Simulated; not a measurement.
# Run report: GaH2Br, single-point calculation

The run: single-point calculation of GaH2Br. Method and program: RKS wB97M-V/def2-TZVPP.

The geometry comes from this level: PBE0-D4/def2-TZVP.

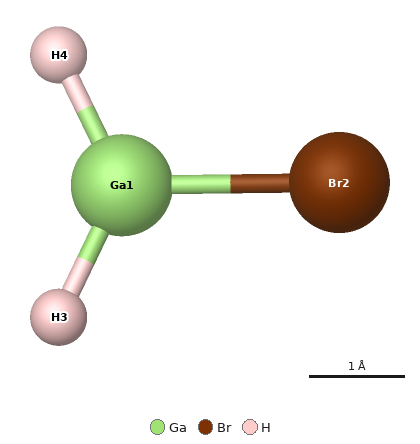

**Figure 1.** The structure as given in the input (ball-and-stick view, seen at a tilt; atoms are numbered from 1 in the order of the input). Sticks mark near contacts.

Input
```yaml
crystal:
  periodic: [false, false, false]
  atoms:
    - {symbol: Ga, position_ang: [-1.133777, -1.395964, -0.063960]}
    - {symbol: Br, position_ang: [-3.225609, -0.536818, 0.321753]}
    - {symbol: H, position_ang: [-0.701584, -1.454679, -1.558251]}
    - {symbol: H, position_ang: [-0.349035, -1.837260, 1.205915]}
basis:
  gaussian: {orbitals: def2-TZVPP}
hamiltonian: {xc: {name: wB97M-V}}
```

Run on 8 threads of Arm Neoverse V2, 23 GiB of memory available, shared host.

Run as:
```bash
dft run in.yaml --threads 8 --pin off --events-out ev --progress --plain --max-ram 19148MiB
```

Log
```
Functional definition: wB97M-V
  name "wB97M-V"
  cite "Mardirossian & Head-Gordon, J. Chem. Phys. 144, 214110 (2016) doi:10.1063/1.4952647"
  cite "Becke, J. Chem. Phys. 107, 8554 (1997) doi:10.1063/1.475007"
  cite "Vydrov & Van Voorhis, J. Chem. Phys. 133, 244103 (2010) doi:10.1063/1.3521275"
  # Of w^i u^j: cxij and so on, Table III.
  parameter omega = 0.3/bohr
  parameter cx = 0.15
  parameter cx01 = 1.007
  parameter cx10 = 0.259
  parameter css00 = 0.443
  parameter css04 = -1.437
  parameter css10 = -4.535
  parameter css20 = -3.390
  parameter css43 = 4.278
  parameter cos00 = 1.000
  parameter cos10 = 1.358
  parameter cos20 = 2.924
  parameter cos21 = -8.812
  parameter cos60 = -1.390
  parameter cos61 = 9.142
  parameter b = 6.0
  parameter c = 0.01
  gx(w, u) = 1 - cx + cx01*u + cx10*w
  gss(w, u) = css00 + css04*u^4 + css10*w + css20*w^2 + css43*w^4*u^3
  gos(w, u) = cos00 + cos10*w + (cos20 + cos21*u)*w^2 + (cos60 + cos61*u)*w^6
  exchange = spin_sum(e_x_unif_sr(omega)*gx(b97_w, b97_u_x)) + cx*exact_x_sr(omega) + exact_x_lr(omega)
  correlation = spin_sum(e_c_pw_mod_same_spin*gss(b97_w, b97_u_same))
      + integral(e_c_pw_mod_opposite_spin*gos(b97_w_opposite, b97_u_opposite)) + vv10(b, c)
929 factors; their error is unknown
172 factors; integrals over basis functions are off by at most 6.2e-5 eV
mean field evaluation 1: about -122449.9639 eV, gradient 2.2e1 eV
mean field evaluation 2: about -122450.2233 eV, gradient 2.5e1 eV
mean field evaluation 4: about -122450.7563 eV, gradient 6.6e-1 eV
mean field evaluation 8: about -122451.1183 eV, gradient 4.3e-2 eV
mean field -122451.11830011 eV, -4499.9955971800 hartree, gradient 4.9e-5 eV, S^2 0.000000; 0 other end points of the search recorded, 0 dependent functions left out
reference -122451.11834082 eV, -4499.9955986759 hartree; 34, 34 occupied and 90, 90 virtual orbitals, 929 factors
Total energy: -122451.11834082 eV, -4499.9955986759 hartree
```

Summary

```csv
quantity,value
outcome,converged
total energy,−122451.1183 eV
SCF solution under orbital rotations,stable
wall time,1.4 s (CPU time 9.1 s)
peak memory,0.46 GiB
```
